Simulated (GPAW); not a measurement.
# RbBr (Fm-3m): the Br K absorption edge

Aim: the near-edge shape at the Br K edge of RbBr (Fm-3m), and what the core hole does to it.

Main program and level: GPAW 26.7.0; X-ray absorption from dipole matrix elements to empty bands, plane-wave PAW PBE.

The database entry behind the starting cell differs from later determinations by our own check (about 0.5 % short), so it need not match the best structure at ambient conditions.

**1. The starting structure**

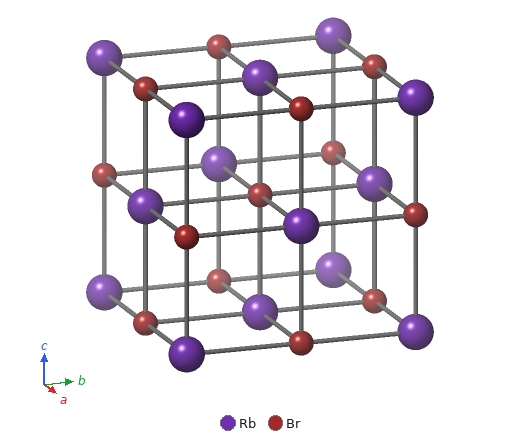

The starting structure, seen slightly off an axis (rubidium purple, bromine red). This picture shows the conventional cell, with its axes. Some periodic images of atoms are drawn too.

**2. The field without a hole**

A plain self-consistent run shows whether there is a gap, which decides the set-up of the core-hole run.

Input file scf.py:

```python
import numpy as np
from ase import Atoms
from ase.parallel import parprint, paropen
from gpaw import GPAW, PW, FermiDirac, Mixer, MixerDif, setup_paths
from gpaw.test import gen
setup_paths.insert(0, '.')
gen('Br', name='nch1s', xcname='PBE', corehole=(1, 0, 0), write_xml=True)
from gpaw.mpi import world
world.barrier()

atoms = Atoms('RbBr',
    cell=[[0, 3.427, 3.427],
     [3.427, 0, 3.427],
     [3.427, 3.427, 0]],
    scaled_positions=[[0, 0, 0],
     [0.5, 0.5, 0.5]],
    pbc=True)
atoms.calc = calc = GPAW(legacy_gpaw=True, mode=PW(430, force_complex_dtype=True), xc='PBE', setups={1: 'nch1s'},
    kpts={'size': (6, 6, 6), 'gamma': True}, occupations=FermiDirac(0.05),
    charge=0, mixer=Mixer(0.1, 5, 50), maxiter=150,
    convergence={'density': 0.0001, 'eigenstates': 1e-6}, txt='scf.txt')
energy = atoms.get_potential_energy() + calc.get_reference_energy()
ef = calc.get_fermi_level()
out = dict(energy=energy, fermi=ef, forces=atoms.get_forces().tolist())
parprint(f'all-electron energy {energy:.4f} eV, Fermi level {ef:.4f} eV')
ev = np.array([[calc.get_eigenvalues(k, s) for k in range(len(calc.get_ibz_k_points()))] for s in range(calc.get_number_of_spins())])
out['homo'], out['lumo'], out['counts'] = ev[ev < ef].max(), ev[ev > ef].min(), sorted(set((ev < ef).sum((0, 2)).tolist()))
out['filled'] = (ev[:, 0] < ef).sum(1).tolist()
import json
with paropen('out.json', 'w') as f:
    json.dump(out, f)
```

The run is started by

```sh
$ OMP_NUM_THREADS=1 mpirun -n 4 gpaw python scf.py
```

Numbers of over 12 decimals in the logs are rounded to 6 here.

What it wrote:

```text
Input parameters:
  convergence: {density: 0.0001,
                eigenstates: 1e-06}
  kpts: {gamma: True,
         size: (6, 6, 6)}
  maxiter: 150
  mixer: {backend: pulay,
          beta: 0.1,
          method: separate,
          nmaxold: 5,
          weight: 50}
  mode: {ecut: 430.0,
         force_complex_dtype: True,
         name: pw}
  occupations: {fixmagmom: False,
                name: fermi-dirac,
                width: 0.05}
  setups: {1: nch1s}
  xc: PBE

Initialize ...

[... PAW data sets ...]

Reference energy: -152005.601031  # eV

Spin-paired calculation

[... convergence settings ...]
Symmetries present (total): 48
  [... symmetry matrices ...]

216 k-points: 6 x 6 x 6 Monkhorst-Pack grid + [1/12,1/12,1/12]
16 k-points in the irreducible part of the Brillouin zone
       k-points in crystal coordinates                weights
   0:     0.00000000    0.00000000    0.00000000          1/216
   1:     0.16666667    0.16666667    0.00000000          6/216
   2:     0.16666667    0.16666667    0.16666667          8/216
   3:     0.33333333    0.16666667    0.16666667         12/216
   4:     0.33333333    0.33333333   -0.33333333         12/216
   5:     0.33333333    0.33333333    0.00000000          6/216
   6:     0.33333333    0.33333333    0.16666667         24/216
   7:     0.33333333    0.33333333    0.33333333          8/216
   8:     0.50000000    0.33333333   -0.33333333         24/216
   9:     0.50000000    0.33333333   -0.16666667         12/216
          ...
  15:     0.50000000    0.50000000    0.50000000          4/216

Wave functions: Plane wave expansion
  Cutoff energy: 430.000 eV
  Number of coefficients (min, max): 1621, 1660
  Pulay-stress correction: 0.000000 eV/Ang^3 (de/decut=0.000000)
  Using FFTW library
  Wavefunction extrapolation:
    Improved wavefunction reuse through dual PAW basis

Occupation numbers: Fermi-Dirac:
  width: 0.0500  # eV

Eigensolver
   Davidson(niter=2)

Densities:
  Coarse grid: 24*24*24 grid
  Fine grid: 48*48*48 grid
  Total Charge: 0.000000

Density mixing:
  Method: separate
  Backend: pulay
  Linear mixing parameter: 0.1
  old densities: 5
  Width of damping distribution: 1.1
  Damping of long wavelength oscillations: 50

[... Hamiltonian set-up ...]
Number of atoms: 2
Number of atomic orbitals: 9
Number of bands in calculation: 9
Number of valence electrons: 16
Bands to converge: occupied

... initialized

Initializing position-dependent things.

Density initialized from atomic densities
Creating initial wave functions:
  9 bands from LCAO basis set

                  Br

       Rb

Atomic positions and initial magnetic moments

Positions:
   0 Rb     0.000000    0.000000    0.000000    ( 0.0000,  0.0000,  0.0000)
   1 Br     3.427000    3.427000    3.427000    ( 0.0000,  0.0000,  0.0000)

Unit cell:
           periodic     x           y           z      points  spacing
  1. axis:    yes    0.000000    3.427000    3.427000    24     0.1649
  2. axis:    yes    3.427000    0.000000    3.427000    24     0.1649
  3. axis:    yes    3.427000    3.427000    0.000000    24     0.1649

  Lengths:   4.846510   4.846510   4.846510
  Angles:   60.000000  60.000000  60.000000

Effective grid spacing dv^(1/3) = 0.1799

iter:   1    -6.181182
iter:   2    -6.121200   -2.30  -1.28
iter:   3    -6.033753   -2.18  -1.36
iter:   4    -6.061216   -2.14  -1.57
iter:   5    -6.043935   -2.93  -1.82
iter:   6    -6.044614   -4.05  -2.63
iter:   7    -6.044365c  -4.09  -2.65
iter:   8    -6.044375c  -4.77  -2.95
iter:   9    -6.044359c  -6.21c -3.11
iter:  10    -6.044331c  -5.13  -3.24
iter:  11    -6.044329c  -6.99c -3.89
iter:  12    -6.044329c  -8.65c -4.58c

Converged after 12 iterations.

Dipole moment: (-0.000000, -0.000000, -0.000000) |e|*Ang

Energy contributions relative to reference atoms: (reference = -152005.601031)

Kinetic:        +10.382940
Potential:       -9.713033
External:        +0.000000
XC:              -6.631899
Entropy (-ST):   -0.000000
Local:           -0.082337
SIC:             +0.000000
--------------------------
Free energy:     -6.044329
Extrapolated:    -6.044329

Showing only first 2 kpts
 Kpt  Band  Eigenvalues  Occupancy
  0     6     -0.08240    2.00000
  0     7     -0.08240    2.00000
  0     8      4.28523    0.00000

  1     6     -0.13728    2.00000
  1     7     -0.13728    2.00000
  1     8      5.02522    0.00000

Fermi level: 1.54048

Gap: 4.368 eV
Transition (v -> c):
  (s=0, k=0, n=7, [0.00, 0.00, 0.00]) -> (s=0, k=0, n=8, [0.00, 0.00, 0.00])
No difference between direct/indirect transitions

Forces in eV/Ang:
  0 Rb    0.00000    0.00000    0.00000
  1 Br    0.00000    0.00000    0.00000
Scalar-relativistic atomic PBE calculation for Br (Bromine, Z=35)
Core hole in 1s state (1s occupation: 2.0)
600 radial gridpoints.
|------------------------------------------------|
|------------------------------------------------|
[... the atom generator's iteration count ...]

Energy contributions:
-------------------------
Kinetic:    +2660.719673
XC:           -92.076357
Potential:  -5174.252914
-------------------------
Total:      -2605.609598

state      eigenvalue         ekin         rmax
-----------------------------------------------
1s^2.0 :  -489.075600   624.441945        0.028
2s^2.0 :   -63.658309   122.285581        0.159
2p^6.0 :   -56.176442   118.783820        0.127
3s^2.0 :    -8.744304    29.230806        0.484
3p^6.0 :    -6.376294    26.535940        0.481
3d^10.0:    -2.451924    21.461596        0.431
4s^2.0 :    -0.739423     4.268004        1.420
4p^5.0 :    -0.288869     2.746496        1.669
-----------------------------------------------
(units: Bohr and Hartree)

Generating PAW setup
Kinetic energy of the core from tauc = 2673.310105
Cutoffs:
rc(s)=2.100
rc(p)=2.100
rc(d)=2.100
rc(vbar)=1.890
rc(comp)=2.100
rc(nct)=2.100

Kinetic energy of the core states: 2638.451183
Charge: 0.0
Core electrons: 28.0
Valence electrons: 7.0
Pseudo-core charge: 0.341532
Shape function alpha=2.268
Pseudo-electron charge 7.967037
state    eigenvalue         norm
--------------------------------
4s(2) :    -0.739423     1.281786
*s    :     0.260577
4p(5) :    -0.288869     1.012387
*p    :     0.711131
*d    :     0.000000
--------------------------------

Diagonalizing with gridspacing h=0.050

state   all-electron     PAW
-------------------------------
4s:      -0.739423    -0.739830
4p:      -0.288869    -0.289260
*d:                    0.042394
*f:                    0.074501
-------------------------------
all-electron energy -152011.6454 eV, Fermi level 1.5405 eV
```

The job ended after 4.8 s (4 MPI ranks of Intel Xeon Platinum 8488C (Sapphire Rapids), shared host; peak memory 0.17 GiB).

The mesh shows a gap of 4.37 eV, so the hole is first treated in a charged cell, without the excited electron.

**3. Spectrum without a core hole, Br atom 2**

This cheap baseline ignores the attraction of the hole: it shows the absorber's empty states as they are in the ground state. The data set with a hole of occupation 0 only carries the core orbital.

The absorber has 6 Rb at 3.43 Å (octahedral, site symmetry m-3m).

Input file xas.py:

```python
import numpy as np
from ase import Atoms
from ase.parallel import parprint, paropen
from gpaw import GPAW, PW, FermiDirac, Mixer, MixerDif, setup_paths
from gpaw.test import gen
setup_paths.insert(0, '.')
gen('Br', name='nch1s', xcname='PBE', corehole=(1, 0, 0), write_xml=True)
from gpaw.mpi import world
world.barrier()

atoms = Atoms('RbBr',
    cell=[[0, 3.427, 3.427],
     [3.427, 0, 3.427],
     [3.427, 3.427, 0]],
    scaled_positions=[[0, 0, 0],
     [0.5, 0.5, 0.5]],
    pbc=True)
atoms.calc = calc = GPAW(legacy_gpaw=True, mode=PW(430, force_complex_dtype=True), xc='PBE', setups={1: 'nch1s'},
    kpts={'size': (6, 6, 6), 'gamma': True}, occupations=FermiDirac(0.02),
    charge=0, mixer=Mixer(0.1, 5, 50), maxiter=150,
    convergence={'density': 0.0001, 'eigenstates': 1e-6}, txt='scf.txt')
energy = atoms.get_potential_energy() + calc.get_reference_energy()
ef = calc.get_fermi_level()
out = dict(energy=energy, fermi=ef, forces=atoms.get_forces().tolist())
parprint(f'all-electron energy {energy:.4f} eV, Fermi level {ef:.4f} eV')
ev = np.array([[calc.get_eigenvalues(k, s) for k in range(len(calc.get_ibz_k_points()))] for s in range(calc.get_number_of_spins())])
out['homo'], out['lumo'], out['counts'] = ev[ev < ef].max(), ev[ev > ef].min(), sorted(set((ev < ef).sum((0, 2)).tolist()))
out['filled'] = (ev[:, 0] < ef).sum(1).tolist()

from ase.units import Ha
from gpaw.xas import dipole_matrix_elements
nb = int(calc.get_number_of_electrons() / 2) + 51
top, nb = nb, nb + 8 + nb // 12
nscf = calc.fixed_density(kpts={'size': (5, 5, 5), 'gamma': True}, nbands=nb,
    convergence={'bands': top, 'eigenstates': 5e-3}, maxiter=60, txt='nscf.txt')
cell = atoms.cell.array
ops = [cell.T @ U.T @ np.linalg.inv(cell.T) for U in nscf.wfs.kd.symmetry.op_scc]
filled = [8]  # bands filled in the ground state, by spin
E = np.arange(-25, 34, 0.1)
fwhm = np.interp(E, [4, 25], [2.52, 3.5])
Y, X, zero, highest = 0, 0, 1e9, 1e9
for spin in range(nscf.get_number_of_spins()):
    wfs = nscf.wfs
    mine = wfs.bd.get_slice()  # this rank's bands
    A = dipole_matrix_elements(wfs.setups[1])
    eps = np.zeros((wfs.kd.nibzkpts, nb))
    d = np.zeros((3, A.shape[1], wfs.kd.nibzkpts, nb), complex)
    for kpt in wfs.kpt_u:
        if kpt.s == spin and 1 in kpt.P_ani:
            eps[kpt.k, mine] = kpt.eps_n * Ha
            d[:, :, kpt.k, mine] = (kpt.weight * wfs.nspins / 2) ** 0.5 * np.inner(A, kpt.P_ani[1])
    world.sum(eps)
    world.sum(d)
    T = np.einsum('amkn,bmkn->abkn', d, d.conj()).real
    T = sum(np.einsum('ai,ijkn,bj->abkn', R, T, R) for R in ops) / len(ops)
    empty = np.ones_like(eps, bool) & (np.arange(nb) >= filled[spin])
    zero, highest = min(zero, eps[empty].min()), min(highest, eps[:, top - 1].min())
    lines = [(eps, T, empty)] if spin == 0 else lines + [(eps, T, empty)]
for eps, T, empty in lines:
    f = np.einsum('aakn->akn', T).reshape(3, -1)
    x = eps.ravel() - zero
    w = np.interp(x, E, fwhm) / 2.35482
    g = np.exp(-0.5 * ((E[:, None] - x) / w) ** 2) / (w * (2 * np.pi) ** 0.5)
    Y = Y + (f * empty.ravel()) @ g.T
    X = X + (f * ~empty.ravel()) @ g.T
out.update(E=E.round(2).tolist(), xas=Y.tolist(), xes=X.tolist(), zero=zero, valid=highest - zero, nk=len(eps), nb=nb)
for i in range(0, len(E), 10):
    parprint(f'{E[i]:7.2f}', *(f'{v:10.3e}' for v in Y[:, i]))
import json
with paropen('out.json', 'w') as f:
    json.dump(out, f)
```

The run is started by

```sh
$ OMP_NUM_THREADS=1 mpirun -n 4 gpaw python xas.py
```

What it wrote:

```text
Input parameters:
  convergence: {density: 0.0001,
                eigenstates: 1e-06}
  kpts: {gamma: True,
         size: (6, 6, 6)}
  maxiter: 150
  mixer: {backend: pulay,
          beta: 0.1,
          method: separate,
          nmaxold: 5,
          weight: 50}
  mode: {ecut: 430.0,
         force_complex_dtype: True,
         name: pw}
  occupations: {fixmagmom: False,
                name: fermi-dirac,
[...]
*p    :     0.711131
*d    :     0.000000
--------------------------------

Diagonalizing with gridspacing h=0.050

state   all-electron     PAW
-------------------------------
4s:      -0.739423    -0.739830
4p:      -0.288869    -0.289260
*d:                    0.042394
*f:                    0.074501
-------------------------------
all-electron energy -152011.6454 eV, Fermi level 1.5405 eV
[...]
32.00  7.032e-08  7.032e-08  7.032e-08
  33.00  7.497e-08  7.497e-08  7.497e-08
[key lines of the parts left out:]
Converged after 12 iterations.
Dipole moment: (-0.000000, -0.000000, -0.000000) |e|*Ang
Free energy:     -6.044329
Fermi level: 1.54048
```

Elapsed: 7.3 s, on 4 MPI ranks; peak memory 0.19 GiB; 28 s of CPU time.

The Br K spectrum, Br atom 2, no core hole (energy from the lowest empty level; intensity scaled to a mean of 1 over the first 20 eV):

| E (eV) | intensity |
| --- | --- |
| -2.0 | 0.00 |
| -0.5 | 0.04 |
| 1.0 | 0.34 |
| 2.5 | 0.96 |
| 4.0 | 1.22 |
| 5.5 | 1.36 |
| 7.0 | 1.34 |
| 8.5 | 0.93 |
| 10.0 | 0.90 |
| 11.5 | 0.97 |
| 13.0 | 0.95 |
| 14.5 | 0.97 |
| 16.0 | 0.91 |
| 17.5 | 1.00 |
| 19.0 | 1.23 |
| 20.5 | 1.10 |
| 22.0 | 1.02 |
| 23.5 | 1.14 |
| 25.0 | 1.00 |
| 26.5 | 0.92 |
| 28.0 | 1.04 |
| 29.5 | 1.05 |

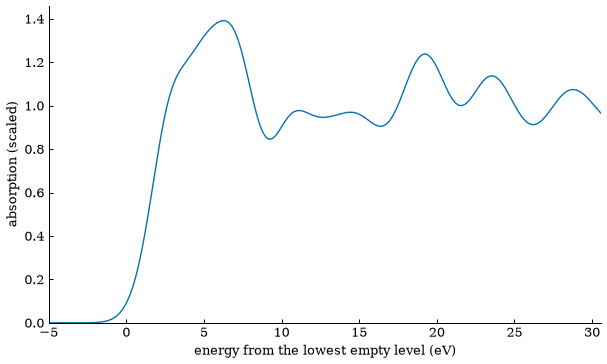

The Br K edge, Br atom 2, no core hole: main maxima at 6.2, 19.2 and 23.6 eV.

Main maxima below 30 eV (height): 6.2 eV (1.39), 11.2 eV (0.98), 14.4 eV (0.97), 19.2 eV (1.24), 23.6 eV (1.14) and 28.8 eV (1.07). A K edge sees empty p states on the absorber.

The same matrix elements for filled bands give the Br K emission of Br atom 2 (ground-state approximation; energy from the lowest empty level, largest value 1):

| E (eV) | emission |
| --- | --- |
| -24.0 | 0.00 |
| -22.5 | 0.00 |
| -21.0 | 0.00 |
| -19.5 | 0.00 |
| -18.0 | 0.00 |
| -16.5 | 0.00 |
| -15.0 | 0.00 |
| -13.5 | 0.00 |
| -12.0 | 0.00 |
| -10.5 | 0.00 |
| -9.0 | 0.00 |
| -7.5 | 0.04 |
| -6.0 | 0.52 |
| -4.5 | 0.97 |
| -3.0 | 0.28 |
| -1.5 | 0.01 |
| 0.0 | 0.00 |
| 1.5 | 0.00 |
| 3.0 | 0.00 |

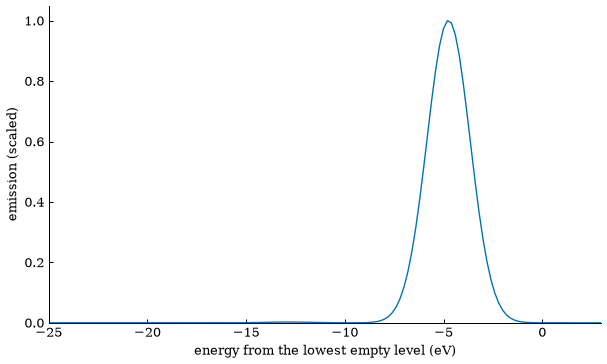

X-ray emission from the filled bands.

Emission maxima: -4.8 eV (1.00).

**4. Supercell without a hole, the energy reference**

The photon energy needs a difference of total energies, so the cell and mesh of the coming hole run are first run without a hole.

scf.py: that of step 2 with these lines changed.

```diff
@@ -10,11 +10,17 @@
 
-atoms = Atoms('RbBr',
-    cell=[[0, 3.427, 3.427],
-     [3.427, 0, 3.427],
-     [3.427, 3.427, 0]],
+atoms = Atoms('Rb4Br4',
+    cell=[[0, -6.854, 0],
+     [-6.854, 0, 0],
+     [0, 0, -6.854]],
     scaled_positions=[[0, 0, 0],
-     [0.5, 0.5, 0.5]],
+     [0.5, 0, 0.5],
+     [0, 0.5, 0.5],
+     [0.5, 0.5, 0],
+     [0.5, 0.5, 0.5],
+     [0, 0.5, 0],
+     [0.5, 0, 0],
+     [0, 0, 0.5]],
     pbc=True)
-atoms.calc = calc = GPAW(legacy_gpaw=True, mode=PW(430, force_complex_dtype=True), xc='PBE', setups={1: 'nch1s'},
-    kpts={'size': (6, 6, 6), 'gamma': True}, occupations=FermiDirac(0.05),
+atoms.calc = calc = GPAW(legacy_gpaw=True, mode=PW(430, force_complex_dtype=True), xc='PBE', setups={4: 'nch1s'},
+    kpts={'size': (3, 3, 3), 'gamma': True}, occupations=FermiDirac(0.02),
     charge=0, mixer=Mixer(0.1, 5, 50), maxiter=150,
```

The run is started by

```sh
$ OMP_NUM_THREADS=1 mpirun -n 4 gpaw python scf.py
```

What it wrote:

```text
Input parameters:
  convergence: {density: 0.0001,
                eigenstates: 1e-06}
  kpts: {gamma: True,
         size: (3, 3, 3)}
  maxiter: 150
  mixer: {backend: pulay,
          beta: 0.1,
          method: separate,
          nmaxold: 5,
          weight: 50}
  mode: {ecut: 430.0,
         force_complex_dtype: True,
         name: pw}
  occupations: {fixmagmom: False,
                name: fermi-dirac,
[...]
4s(2) :    -0.739423     1.281786
*s    :     0.260577
4p(5) :    -0.288869     1.012387
*p    :     0.711131
*d    :     0.000000
--------------------------------

Diagonalizing with gridspacing h=0.050

state   all-electron     PAW
-------------------------------
4s:      -0.739423    -0.739830
4p:      -0.288869    -0.289260
*d:                    0.042394
*f:                    0.074501
-------------------------------
all-electron energy -608046.5802 eV, Fermi level 1.5405 eV
[key lines of the parts left out:]
Converged after 11 iterations.
Dipole moment: (0.000000, 0.000000, 0.000000) |e|*Ang
Free energy:    -24.178699
Fermi level: 1.54053
```

It took 7.3 s on 4 MPI ranks; peak memory 0.25 GiB; 28 s of CPU time.

Reference energy: -608046.580 eV with the cores included.

(Continued in part 2 of 2.)

[Banner, clock and machine lines of the logs are left out without a mark of their own.]

[Logs are printed without paths, hosts, clocks, repeated set-up lines and the standing remarks that a program may print on its own settings, such as how far it seeks lower states.]

[Hosts, paths, dates, database ids (printed as entryN), source tags and the programs' standing remarks are cut or masked in the printed files.]

[Lists of maxima count a maximum above −3 eV only where it reaches 4 % of the highest in the window and stands out from its surroundings by 2 % of it (1.5 % where it reaches 55 %); shoulders and weaker maxima are passed over, and of the rest the first, up to two pre-edge ones and the few strongest are named.]
